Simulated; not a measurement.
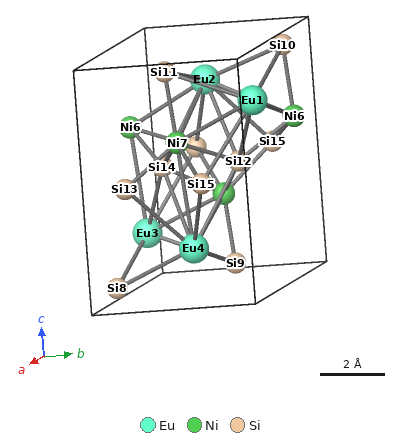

*The input geometry (ball-and-stick view of the cell of the calculation, seen slightly off an axis; atoms are numbered from 1 in the order of the input). An atom can appear more than once, as a periodic image.*

**Single-point calculation of Eu$_{4}$Ni$_{3}$Si$_{8}$ (part 1 of 3)**

Eu$_{4}$Ni$_{3}$Si$_{8}$ (defect cell, 15 atoms in the cell), computed with DFT, PBE, plane waves, PAW, spin-polarised.

The structure derives from a Materials Project entry. Some settings of this run were made unusual or wrong on purpose. Figures and captions count atoms from 1; the log counts them from 0 in places.

**Input**
```yaml
crystal:
  lattice:
    - [4.1545064082, 0.0, 4.0368719431]
    - [4.1545064082, 0.0, -4.0368719431]
    - [2.0772532041, 8.2549724001, 0.0]
  atoms:
    - { symbol: Eu, position: [0.6812348287, 0.9306011867, 0.7798380959], spin: 7.22 }
    - { symbol: Eu, position: [0.1739261116, 0.4231805034, 0.8006854162], spin: 7.22 }
    - { symbol: Eu, position: [0.3217086424, 0.0709777611, 0.216132559], spin: 7.22 }
    - { symbol: Eu, position: [0.8216707216, 0.5710871464, 0.2161463319], spin: 7.22 }
    - { symbol: Ni, position: [0.2878967815, 0.537045451, 0.3493236599] }
    - { symbol: Ni, position: [0.218129446, 0.9659672121, 0.6340157881] }
    - { symbol: Ni, position: [0.7167562702, 0.4676661352, 0.6340252077] }
    - { symbol: Si, position: [0.8530366631, 0.1023409963, 0.0804472338] }
    - { symbol: Si, position: [0.3589085747, 0.6082160721, 0.0747350031] }
    - { symbol: Si, position: [0.1444637849, 0.8973359241, 0.9153127828] }
    - { symbol: Si, position: [0.6480360619, 0.3937802492, 0.9153167595] }
    - { symbol: Si, position: [0.4779861335, 0.7273662853, 0.5059881512] }
    - { symbol: Si, position: [0.0183003545, 0.2676930512, 0.505391082] }
    - { symbol: Si, position: [0.4838838274, 0.2642476759, 0.5062790798] }
    - { symbol: Si, position: [1.015048033, 0.7331337129, 0.5061522853] }
basis:
  ecutwfc: 420
  xc_grid: 2
  ecutrho_ratio: 2
kpoints:
  mp_grid: { grid: [4, 4, 3], shift: [0.5, 0.5, 0.0] }
hamiltonian:
  xc: pbe
scf:
  occupations: { method: gaussian, width: 0.05 }
  lower_state_search: "off"
  max_iter: 75
output:
  forces: true
  eigenvalues: true
magnetization:
  spin_polarized: true
```

Launch command:
```bash
dft run input.yaml --threads 8 --pin off --max-ram 14336MiB --backend cpu --events-out ev --progress --plain --runs-dir out
```

**What the program printed**
```
Warning: basis.ecutrho_ratio = 2 (ecutrho = 840 eV) is below the records' recommended 1680 eV
settings of this run that can trade accuracy for cost: basis.ecutrho_ratio < 4. Do not mix this run's numbers with those of runs without the same settings; the input reference describes each key
Engine: dft, aarch64-unknown-linux-gnu
Pseudopotentials: kind: paw
Pseudopotential: Eu, paw, valence charge 17, recommended cutoff 420 eV (normal), Eu.paw
Pseudopotential: Ni, paw, valence charge 18, recommended cutoff 420 eV (normal), Ni.paw
Pseudopotential: Si, paw, valence charge 4, recommended cutoff 420 eV (normal), Si.paw
Functional definition: PBE
  parameter kappa = 0.804
  parameter beta = 0.06672455060314922
  exchange = pbe_x(kappa = kappa, mu = beta*pi^2/3)
  correlation = pbe_c(beta = beta)
Crystal: 15 atoms, lattice volume = 276.892 Å³
Basis set: ecut = 420 eV, 5425 PW (Γ), exchange–correlation on 72×72×100 points (8 copies of the dense FFT grid, shifted against one another)
Bands: 110, of which v1, the nominal top of the filled ones, is band 77 counted from 1 (76 counted from 0)
Symmetry: 1 space group operations
Space group: P1 (ITA 1), of the structure as read, at distance tolerance 6.5e-5 Å
Magnetic group: BNS 1.1 (UNI 1), of the structure as read, at distance tolerance 6.5e-5 Å
k-points: 24 of 48 (time reversal used)
Non-local potential: Eu, projectors of the file, l = 0: 3, l = 1: 2, l = 2: 2, l = 3: 3
Non-local potential: Ni, projectors of the file, l = 0: 3, l = 1: 2, l = 2: 3, l = 3: 1
Non-local potential: Si, projectors of the file, l = 0: 2, l = 1: 2, l = 2: 2
PAW form: soft (Blöchl's): semilocal exchange-correlation on the pseudo side does not see the compensation charge
PAW one-centre angular grid: Eu, 590 points (default); XC on 64 Gauss nodes
PAW one-centre angular grid: Ni, 590 points (default); XC on 64 Gauss nodes
PAW one-centre angular grid: Si, 110 points (default); XC on 64 Gauss nodes
Initial density: superposition of atomic densities (chi_scale 0.1, normalization cell)
Starting moments: Σ|m| = 28.88 μB on 4 of 15 sites
Initial wavefunctions: pseudopotential atomic-orbital guess
Functional: x = pbe(κ = 0.804, μ = 0.2195149727645171), c = pbe(β = 0.06672455060314922)
```

Run time: the run behind this (15 atoms in its input) took 1.9 min on 8 threads of Arm Neoverse V1, with a peak memory of 2 GiB. The host was shared with other jobs. The program was a development build.
